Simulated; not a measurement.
## Geometry relaxation, with input and output: Ti3O (part 1 of 2)

Ti3O (P-31c, 16 atoms in the cell), computed with DFT r2SCAN, scalar-relativistic, plane waves, PAW, no spin polarisation.

The structure derives from an entry of the Crystallography Open Database. It belongs to a series of runs on one base structure; here: structure reported for this formula (P-31c, No. 163). Figures and captions count atoms from 1; the log counts them from 0 in places.

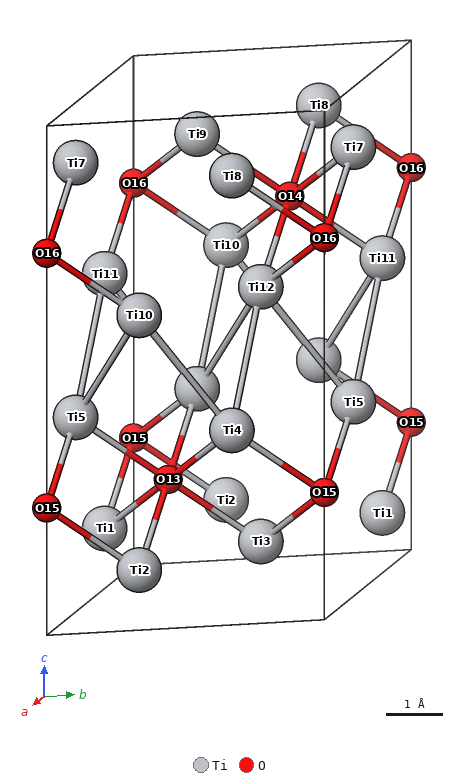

Figure 1. The starting structure (ball-and-stick view of the cell of the calculation, seen slightly off an axis; atoms are numbered from 1 in the order of the input).

### The input
```yaml
crystal:
  lattice:
    - [5.1499996408, 0.0, 0.0]
    - [-2.5749998204, 4.4600305184, 0.0]
    - [0.0, 0.0, 9.56]
  atoms:
    - { symbol: Ti, position: [0.3331, 0.9999, 0.118] }
    - { symbol: Ti, position: [0.0001, 0.3332, 0.118] }
    - { symbol: Ti, position: [0.6668, 0.6669, 0.118] }
    - { symbol: Ti, position: [0.0001, 0.6669, 0.382] }
    - { symbol: Ti, position: [0.6668, 0.9999, 0.382] }
    - { symbol: Ti, position: [0.3331, 0.3332, 0.382] }
    - { symbol: Ti, position: [0.6669, 0.0001, 0.882] }
    - { symbol: Ti, position: [0.9999, 0.6668, 0.882] }
    - { symbol: Ti, position: [0.3332, 0.3331, 0.882] }
    - { symbol: Ti, position: [0.9999, 0.3331, 0.618] }
    - { symbol: Ti, position: [0.3332, 0.0001, 0.618] }
    - { symbol: Ti, position: [0.6669, 0.6668, 0.618] }
    - { symbol: O, position: [0.6666666667, 0.3333333333, 0.25] }
    - { symbol: O, position: [0.3333333333, 0.6666666667, 0.75] }
    - { symbol: O, position: [0.0, 0.0, 0.25] }
    - { symbol: O, position: [0.0, 0.0, 0.75] }
basis:
  ecutwfc: 500
kpoints:
  mp_grid: { grid: [6, 6, 2] }
hamiltonian:
  xc: r2scan
scf:
  occupations: { method: gaussian, width: 0.1 }
  lower_state_search: "off"
output:
  forces: true
  stress: true
  eigenvalues: true
relax:
  adjacent_minimum: "off"
  f_tol: 0.04
  max_steps: 70
  cell: { stress_tol: 0.4 }
```

Machine: 4 threads of Arm Neoverse N1, 60 GiB of memory available, shared host.

Launched with:
```bash
dft run input.yaml --threads 4 --pin off --max-ram 10240MiB --backend cpu --events-out ev --progress --plain --runs-dir out
```

### The program's output
```
Engine: dft, aarch64-unknown-linux-gnu
Pseudopotentials: kind: paw
Pseudopotential: Ti, paw, valence charge 12, recommended cutoff 500 eV (meta_gga), Ti.paw
Pseudopotential: O, paw, valence charge 6, recommended cutoff 500 eV (meta_gga), O.paw
Functional definition: r2SCAN
  parameter k0 = 0.174
  parameter k1 = 0.065
  parameter a1 = 4.9479
  exchange = r2scan_x(k0 = k0, k1 = k1, a1 = a1)
  correlation = r2scan_c
Crystal: 16 atoms, lattice volume = 219.585 Å³
Basis set: ecut = 500 eV, 5591 PW (Γ), exchange–correlation on 160×160×288 points (64 copies of the dense FFT grid, shifted against one another)
Bands: 101, of which v1, the nominal top of the filled ones, is band 84 counted from 1 (83 counted from 0)
Symmetry: 12 space group operations
Space group: P-31c (ITA 163), of the structure as read, at distance tolerance 6.0e-5 Å
k-points: 14 of 72
Non-local potential: Ti, projectors of the file, l = 0: 3, l = 1: 2, l = 2: 3, l = 3: 1
Non-local potential: O, projectors of the file, l = 0: 2, l = 1: 2, l = 2: 1
PAW form: soft (Blöchl's): semilocal exchange-correlation on the pseudo side does not see the compensation charge
PAW frozen core: Ti, regenerated for the run's functional (the file was generated under x = pbe(κ = 0.804, μ = 0.2195149727645171), c = pbe(β = 0.06672455060314922))
PAW frozen core: O, regenerated for the run's functional (the file was generated under x = pbe(κ = 0.804, μ = 0.2195149727645171), c = pbe(β = 0.06672455060314922))
PAW one-centre angular grid: Ti, 590 points (default); XC on 160 Gauss nodes
PAW one-centre angular grid: O, 302 points (default); XC on 160 Gauss nodes
Initial density: superposition of atomic densities (neutral atoms: chi_scale 0, normalization atom), corrected by the library's trained network
Initial wavefunctions: pseudopotential atomic-orbital guess
Functional: x = r2scan, c = r2scan; τ floored in thin density (d = 2e-4 eV/Å³)
SCF iter   1: F=-32340.358998 eV  HF=-32340.416939 eV  |F-HF|=5.79e-2  |Δ(HF+E_count)|=         —  Δρ=1.95e-2  dr2=8.27e-1  dr2_τ=4.63e-1  ethr=1.77e-3  ⟨swp⟩=6.6  Hψ=5739  notcnv=0
preconditioner: auto → Kerker (q_TF=auto, 2.609 Å⁻¹)  [metal: Δε(μ)=0.005 eV  Ē_g=5.045 eV  σ=0.100 eV  W_gap=0.03  n_scr=66 (ndim 8)  ℏωp=20.0 eV  f_vac=0.000  D(μ)=10.49/eV (n_scr^D=98)]
SCF iter   2: F=-32340.831200 eV  HF=-32340.859687 eV  |F-HF|=2.85e-2  |Δ(HF+E_count)|=   4.43e-1  Δρ=6.89e-3  dr2=9.40e-2  dr2_τ=1.24e-2  ethr=4.92e-4  ⟨swp⟩=3.0  Hψ=2953  notcnv=0  defer=113
SCF iter   3: F=-32340.860062 eV  HF=-32340.860345 eV  |F-HF|=2.83e-4  |Δ(HF+E_count)|=   6.58e-4  Δρ=3.29e-3  dr2=1.86e-2  dr2_τ=1.40e-3  ethr=5.60e-5  ⟨swp⟩=2.0  Hψ=1807  notcnv=0  defer=113
SCF iter   4: F=-32340.863914 eV  HF=-32340.864854 eV  |F-HF|=9.40e-4  |Δ(HF+E_count)|=   4.51e-3  Δρ=8.94e-4  dr2=1.98e-3  dr2_τ=1.13e-4  ethr=1.11e-5  ⟨swp⟩=2.0  Hψ=1843  notcnv=0  defer=113
SCF iter   5: F=-32340.864364 eV  HF=-32340.864781 eV  |F-HF|=4.16e-4  |Δ(HF+E_count)|=   7.32e-5  Δρ=4.60e-4  dr2=5.40e-4  dr2_τ=6.29e-5  ethr=1.18e-6  ⟨swp⟩=2.0  Hψ=1862  notcnv=0  defer=113
SCF iter   6: F=-32340.864669 eV  HF=-32340.864705 eV  |F-HF|=3.61e-5  |Δ(HF+E_count)|=   7.53e-5  Δρ=1.41e-4  dr2=6.16e-5  dr2_τ=1.78e-6  ethr=3.21e-7  ⟨swp⟩=2.0  Hψ=1830  notcnv=0  defer=113
SCF iter   7: F=-32340.864867 eV  HF=-32340.864869 eV  |F-HF|=1.39e-6  |Δ(HF+E_count)|=   1.63e-4  Δρ=3.95e-5  dr2=2.96e-6  dr2_τ=3.33e-7  ethr=3.67e-8  ⟨swp⟩=2.0  Hψ=1908  notcnv=0  defer=113
SCF iter   8: F=-32340.864868 eV  HF=-32340.864869 eV  |F-HF|=4.30e-7  |Δ(HF+E_count)|=   6.20e-8  Δρ=2.09e-5  dr2=7.00e-7  dr2_τ=1.25e-7  ethr=1.76e-9  ⟨swp⟩=2.0  Hψ=1808  notcnv=0  defer=113
SCF iter   9: F=-32340.864868 eV  HF=-32340.864868 eV  |F-HF|=3.68e-9  |Δ(HF+E_count)|=   6.75e-8  Δρ=4.11e-6  dr2=3.73e-8  dr2_τ=2.49e-9  ethr=5.95e-11  ⟨swp⟩=10.7  Hψ=5900  notcnv=0
SCF 1 converged in 9 iterations: F = -32340.864868 eV  dr2 = 3.73e-8
  greatest PAW one-centre occupation: 1.001 electrons in one spin orbital (limit 2), on the Ti atom at site 10 (counted from 0), in its partial waves of l = 1
relax step   1: F+E_penalty+E_count = -32340.86486849 eV  Δ(F+E_penalty+E_count) = +0.000e0 eV  max|allowed force component| = 4.667e-1 eV/Å  Δτ_max = 0.0000 Å  P = -3.412 GPa  Ω = 219.585 Å³  (9 SCF iters, dr2 threshold 1.00e-7 eV, accepted)
Crystal: 16 atoms, lattice volume = 216.547 Å³
Basis set: ecut = 500 eV, 5495 PW (Γ), exchange–correlation on 160×160×288 points (64 copies of the dense FFT grid, shifted against one another)
Initial density: handed on by an earlier stage of this run
Initial wavefunctions: those handed on with the density
iter 1 solved again at ethr=3.02e-4 eV; its pass at ethr=3.10e-3 eV (dr2=5.07e-1 eV) is discarded
SCF iter   1: F=-32340.545964 eV  HF=-32339.275023 eV  |F-HF|=1.27e0  |Δ(HF+E_count)|=         —  Δρ=1.11e-2  dr2=5.08e-1  dr2_τ=3.29e0  ethr=3.02e-4  ⟨swp⟩=1.4  Hψ=7798  notcnv=0
preconditioner: auto → Kerker (q_TF=auto, 2.615 Å⁻¹)  [metal: Δε(μ)=0.033 eV  Ē_g=4.941 eV  σ=0.100 eV  W_gap=0.18  n_scr=66 (ndim 8)  ℏωp=20.2 eV  f_vac=0.000  D(μ)=7.97/eV (n_scr^D=66)]
SCF iter   2: F=-32340.774517 eV  HF=-32340.902088 eV  |F-HF|=1.28e-1  |Δ(HF+E_count)|=    1.63e0  Δρ=5.66e-3  dr2=1.89e-1  dr2_τ=2.85e-3  ethr=3.02e-4  ⟨swp⟩=2.0  Hψ=2660  notcnv=0
SCF iter   3: F=-32340.844089 eV  HF=-32340.868972 eV  |F-HF|=2.49e-2  |Δ(HF+E_count)|=   3.31e-2  Δρ=2.70e-3  dr2=3.57e-2  dr2_τ=1.78e-3  ethr=1.13e-4  ⟨swp⟩=2.1  Hψ=1868  notcnv=0
SCF iter   4: F=-32340.860513 eV  HF=-32340.861384 eV  |F-HF|=8.71e-4  |Δ(HF+E_count)|=   7.59e-3  Δρ=1.03e-3  dr2=2.42e-3  dr2_τ=2.06e-4  ethr=2.13e-5  ⟨swp⟩=2.0  Hψ=1958  notcnv=0
SCF iter   5: F=-32340.861257 eV  HF=-32340.861280 eV  |F-HF|=2.29e-5  |Δ(HF+E_count)|=   1.05e-4  Δρ=5.28e-4  dr2=4.64e-4  dr2_τ=3.66e-5  ethr=1.44e-6  ⟨swp⟩=2.0  Hψ=1910  notcnv=0
SCF iter   6: F=-32340.861518 eV  HF=-32340.861529 eV  |F-HF|=1.15e-5  |Δ(HF+E_count)|=   2.50e-4  Δρ=1.28e-4  dr2=4.07e-5  dr2_τ=3.30e-6  ethr=2.76e-7  ⟨swp⟩=2.1  Hψ=1920  notcnv=0
SCF iter   7: F=-32340.861535 eV  HF=-32340.861536 eV  |F-HF|=1.27e-6  |Δ(HF+E_count)|=   6.89e-6  Δρ=3.58e-5  dr2=3.29e-6  dr2_τ=2.71e-7  ethr=2.42e-8  ⟨swp⟩=2.0  Hψ=1886  notcnv=0
SCF iter   8: F=-32340.861536 eV  HF=-32340.861536 eV  |F-HF|=2.79e-7  |Δ(HF+E_count)|=   2.61e-7  Δρ=1.16e-5  dr2=5.51e-7  dr2_τ=2.39e-8  ethr=9.52e-10  ⟨swp⟩=10.0  Hψ=5886  notcnv=0
SCF 2 converged in 8 iterations: F = -32340.861536 eV  dr2 = 5.51e-7
  greatest PAW one-centre occupation: 1.001 electrons in one spin orbital (limit 2), on the Ti atom at site 7 (counted from 0), in its partial waves of l = 1
relax step   2: F+E_penalty+E_count = -32340.86153552 eV  Δ(F+E_penalty+E_count) = +3.333e-3 eV  max|allowed force component| = 4.395e-1 eV/Å  Δτ_max = 0.0676 Å  P = +0.360 GPa  Ω = 216.547 Å³  energy of the carried Pulay correction = +2.074e-3 eV  (8 SCF iters, dr2 threshold 1.60e-6 eV, rejected (line search))
Crystal: 16 atoms, lattice volume = 216.329 Å³
Basis set: ecut = 500 eV, 5531 PW (Γ), exchange–correlation on 160×160×288 points (64 copies of the dense FFT grid, shifted against one another)
iter 1 solved again at ethr=1.18e-4 eV; its pass at ethr=3.10e-3 eV (dr2=1.97e-1 eV) is discarded
SCF iter   1: F=-32340.869208 eV  HF=-32340.453007 eV  |F-HF|=4.16e-1  |Δ(HF+E_count)|=         —  Δρ=6.63e-3  dr2=1.98e-1  dr2_τ=9.78e-1  ethr=1.18e-4  ⟨swp⟩=1.1  Hψ=7053  notcnv=0
preconditioner: auto → Kerker (q_TF=auto, 2.616 Å⁻¹)  [metal: Δε(μ)=0.003 eV  Ē_g=4.959 eV  σ=0.100 eV  W_gap=0.02  n_scr=66 (ndim 8)  ℏωp=20.2 eV  f_vac=0.000  D(μ)=10.05/eV (n_scr^D=86)]
SCF iter   2: F=-32340.969928 eV  HF=-32341.011352 eV  |F-HF|=4.14e-2  |Δ(HF+E_count)|=   5.58e-1  Δρ=3.15e-3  dr2=6.06e-2  dr2_τ=1.05e-3  ethr=1.18e-4  ⟨swp⟩=2.0  Hψ=2625  notcnv=0
SCF iter   3: F=-32340.993585 eV  HF=-32341.001346 eV  |F-HF|=7.76e-3  |Δ(HF+E_count)|=   1.00e-2  Δρ=1.33e-3  dr2=1.13e-2  dr2_τ=2.97e-4  ethr=3.61e-5  ⟨swp⟩=2.0  Hψ=1754  notcnv=0
SCF iter   4: F=-32340.998556 eV  HF=-32340.998900 eV  |F-HF|=3.44e-4  |Δ(HF+E_count)|=   2.45e-3  Δρ=5.00e-4  dr2=7.09e-4  dr2_τ=2.51e-5  ethr=6.75e-6  ⟨swp⟩=2.0  Hψ=1760  notcnv=0
SCF iter   5: F=-32340.998809 eV  HF=-32340.998835 eV  |F-HF|=2.57e-5  |Δ(HF+E_count)|=   6.56e-5  Δρ=2.04e-4  dr2=6.42e-5  dr2_τ=1.14e-5  ethr=4.22e-7  ⟨swp⟩=2.0  Hψ=1914  notcnv=0
SCF iter   6: F=-32340.998843 eV  HF=-32340.998843 eV  |F-HF|=2.63e-7  |Δ(HF+E_count)|=   8.13e-6  Δρ=7.44e-5  dr2=7.60e-6  dr2_τ=1.04e-6  ethr=3.82e-8  ⟨swp⟩=2.0  Hψ=1982  notcnv=0
SCF iter   7: F=-32340.999025 eV  HF=-32340.999025 eV  |F-HF|=5.42e-8  |Δ(HF+E_count)|=   1.82e-4  Δρ=1.55e-5  dr2=6.03e-7  dr2_τ=1.71e-8  ethr=4.52e-9  ⟨swp⟩=2.0  Hψ=1925  notcnv=0
SCF iter   8: F=-32340.999025 eV  HF=-32340.999025 eV  |F-HF|=2.38e-8  |Δ(HF+E_count)|=   1.33e-7  Δρ=4.19e-6  dr2=5.46e-8  dr2_τ=1.98e-9  ethr=3.59e-10  ⟨swp⟩=3.0  Hψ=2481  notcnv=0
SCF iter   9: F=-32340.999025 eV  HF=-32340.999025 eV  |F-HF|=2.72e-9  |Δ(HF+E_count)|=   4.68e-9  Δρ=1.68e-6  dr2=6.25e-9  dr2_τ=6.59e-10  ethr=6.10e-12  ⟨swp⟩=7.5  Hψ=5467  notcnv=0
SCF 3 converged in 9 iterations: F = -32340.999025 eV  dr2 = 6.25e-9
  greatest PAW one-centre occupation: 1.001 electrons in one spin orbital (limit 2), on the Ti atom at site 9 (counted from 0), in its partial waves of l = 1
relax step   3: F+E_penalty+E_count = -32340.99902482 eV  Δ(F+E_penalty+E_count) = -1.342e-1 eV  max|allowed force component| = 4.240e-2 eV/Å  Δτ_max = 0.0319 Å  P = -0.294 GPa  Ω = 216.329 Å³  energy of the carried Pulay correction = +2.225e-3 eV  (9 SCF iters, accepted)
Crystal: 16 atoms, lattice volume = 216.041 Å³
iter 1 solved again at ethr=4.72e-7 eV; its pass at ethr=3.10e-3 eV (dr2=7.94e-4 eV) is discarded
SCF iter   1: F=-32341.000714 eV  HF=-32340.999262 eV  |F-HF|=1.45e-3  |Δ(HF+E_count)|=         —  Δρ=4.92e-4  dr2=8.02e-4  dr2_τ=3.56e-3  ethr=4.72e-7  ⟨swp⟩=2.5  Hψ=6776  notcnv=0
preconditioner: auto → Kerker (q_TF=auto, 2.616 Å⁻¹)  [metal: Δε(μ)=0.017 eV  Ē_g=4.957 eV  σ=0.100 eV  W_gap=0.10  n_scr=66 (ndim 8)  ℏωp=20.2 eV  f_vac=0.000  D(μ)=10.22/eV (n_scr^D=98)]
SCF iter   2: F=-32341.001002 eV  HF=-32341.001174 eV  |F-HF|=1.72e-4  |Δ(HF+E_count)|=   1.91e-3  Δρ=2.43e-4  dr2=2.87e-4  dr2_τ=5.60e-6  ethr=4.72e-7  ⟨swp⟩=2.0  Hψ=2429  notcnv=0
SCF iter   3: F=-32341.001111 eV  HF=-32341.001144 eV  |F-HF|=3.37e-5  |Δ(HF+E_count)|=   2.95e-5  Δρ=1.45e-4  dr2=5.75e-5  dr2_τ=4.75e-6  ethr=1.71e-7  ⟨swp⟩=2.0  Hψ=1870  notcnv=0
SCF iter   4: F=-32341.001129 eV  HF=-32341.001134 eV  |F-HF|=5.52e-6  |Δ(HF+E_count)|=   1.02e-5  Δρ=4.84e-5  dr2=1.16e-5  dr2_τ=5.36e-7  ethr=3.42e-8  ⟨swp⟩=2.0  Hψ=1732  notcnv=0
SCF iter   5: F=-32341.001133 eV  HF=-32341.001133 eV  |F-HF|=1.02e-7  |Δ(HF+E_count)|=   1.51e-6  Δρ=2.22e-5  dr2=8.07e-7  dr2_τ=8.03e-8  ethr=7.85e-10  ⟨swp⟩=5.2  Hψ=5548  notcnv=0
SCF 4 converged in 5 iterations: F = -32341.001133 eV  dr2 = 8.07e-7
  greatest PAW one-centre occupation: 1.001 electrons in one spin orbital (limit 2), on the Ti atom at site 11 (counted from 0), in its partial waves of l = 1
relax step   4: F+E_penalty+E_count = -32341.00113289 eV  Δ(F+E_penalty+E_count) = -2.108e-3 eV  max|allowed force component| = 2.360e-2 eV/Å  Δτ_max = 0.0019 Å  P = -0.019 GPa  Ω = 216.041 Å³  energy of the carried Pulay correction = +2.423e-3 eV  (5 SCF iters, dr2 threshold 1.32e-6 eV, accepted)
Initial wavefunctions: pseudopotential atomic-orbital guess (no wavefunctions were taken with the density)
iter 1 solved again at ethr=4.74e-7 eV; its pass at ethr=3.10e-3 eV (dr2=7.96e-4 eV) is discarded
SCF iter   1: F=-32340.998499 eV  HF=-32340.998497 eV  |F-HF|=1.97e-6  |Δ(HF+E_count)|=         —  Δρ=5.84e-5  dr2=1.42e-6  dr2_τ=5.77e-6  ethr=4.74e-7  ⟨swp⟩=3.2  Hψ=8702  notcnv=0
preconditioner: auto → Kerker (q_TF=auto, 2.616 Å⁻¹)  [metal: Δε(μ)=0.017 eV  Ē_g=4.956 eV  σ=0.100 eV  W_gap=0.10  n_scr=66 (ndim 8)  ℏωp=20.2 eV  f_vac=0.000  D(μ)=10.15/eV (n_scr^D=98)]
SCF iter   2: F=-32340.998666 eV  HF=-32340.998666 eV  |F-HF|=3.90e-7  |Δ(HF+E_count)|=   1.68e-4  Δρ=3.26e-5  dr2=6.18e-7  dr2_τ=2.97e-7  ethr=8.46e-10  ⟨swp⟩=2.6  Hψ=2313  notcnv=0
SCF iter   3: F=-32340.998666 eV  HF=-32340.998666 eV  |F-HF|=1.31e-8  |Δ(HF+E_count)|=   4.50e-7  Δρ=4.76e-6  dr2=6.30e-8  dr2_τ=6.90e-9  ethr=3.68e-10  ⟨swp⟩=2.2  Hψ=1884  notcnv=0
SCF iter   4: F=-32340.998666 eV  HF=-32340.998666 eV  |F-HF|=5.02e-9  |Δ(HF+E_count)|=   5.90e-9  Δρ=2.40e-6  dr2=1.79e-8  dr2_τ=1.08e-9  ethr=3.75e-11  ⟨swp⟩=2.8  Hψ=2406  notcnv=0
SCF iter   5: F=-32340.998666 eV  HF=-32340.998666 eV  |F-HF|=6.18e-11  |Δ(HF+E_count)|=  6.48e-10  Δρ=5.79e-7  dr2=5.89e-10  dr2_τ=1.05e-10  ethr=6.10e-12  ⟨swp⟩=7.7  Hψ=4807  notcnv=0
SCF 5 converged in 5 iterations: F = -32340.998666 eV  dr2 = 5.89e-10
  greatest PAW one-centre occupation: 1.001 electrons in one spin orbital (limit 2), on the Ti atom at site 6 (counted from 0), in its partial waves of l = 1
relax step   5: F+E_penalty+E_count = -32340.99866606 eV  Δ(F+E_penalty+E_count) = +2.467e-3 eV  max|allowed force component| = 2.302e-2 eV/Å  Δτ_max = 0.0000 Å  P = -0.022 GPa  Ω = 216.041 Å³  stress off target by 2.35e-2 GPa  SCF on the basis re-selected at this cell (its energy is not comparable with the rows above)  (5 SCF iters)
```

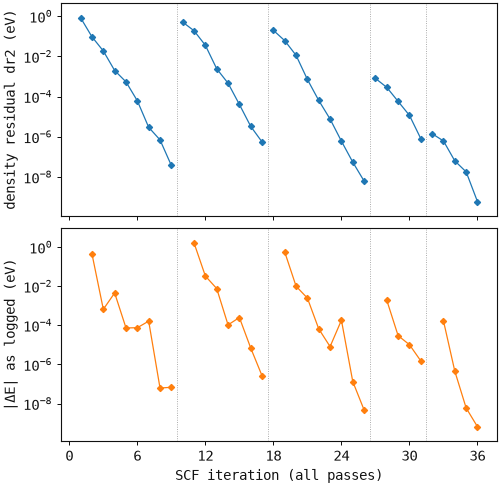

Figure 2. Convergence of the self-consistent field: density residual dr2 and size of the energy change against the SCF iteration. The dotted lines part the SCF passes of the relaxation: geometry steps, rejected trials and re-solves on a re-selected basis. The 5 passes take 5 to 9 iterations each, 36 in all.

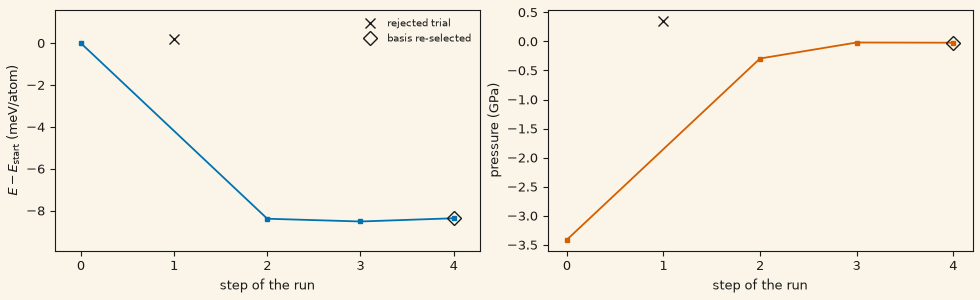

Figure 3. Progress of the relaxation, step by step (the first geometry is step 0 here and step 1 in the log).

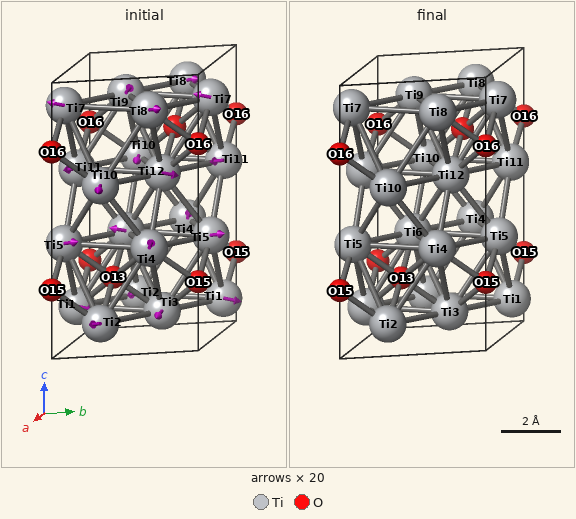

Figure 4. Before (left) and after (right) the relaxation, at one scale (ball-and-stick view of the cell of the calculation, seen slightly off an axis). The pink arrows give the displacements (without the part carried along by the change of the cell), magnified 20 times. The largest moves relative to the cell, 0.032 Å, are those of 12 atoms (Ti1, Ti2, Ti3, Ti4 and others). O stays in place. The volume changes by −1.6 %, with a = b 5.150 → 5.135 Å (−0.3 %), c 9.560 → 9.462 Å (−1.0 %). Among the contacts that change: Ti1–Ti6 3.052 → 3.006 Å, Ti10–Ti11 2.974 → 3.018 Å, Ti1–Ti8 2.834 → 2.793 Å, Ti10–O14 2.131 → 2.109 Å. The space group stays P-31c (No. 163). Over 3 geometry steps the energy falls by 8.5 meV per atom. The largest force component goes from 0.47 to 0.023 eV/Å. The pressure goes from −3.41 to −0.02 GPa. The line search rejected the trial step at point 1 (counted from 0) and went back. A last SCF at the same geometry on a re-selected plane-wave basis shifts the energy by +0.2 meV per atom. (Atoms are counted from 1 in the order of the input.)

Timing: the r2SCAN cell relaxation behind this (16 atoms in its input) took 1.9 min of wall time on 4 threads of Arm Neoverse N1. The machine was shared, and the program was a development build.
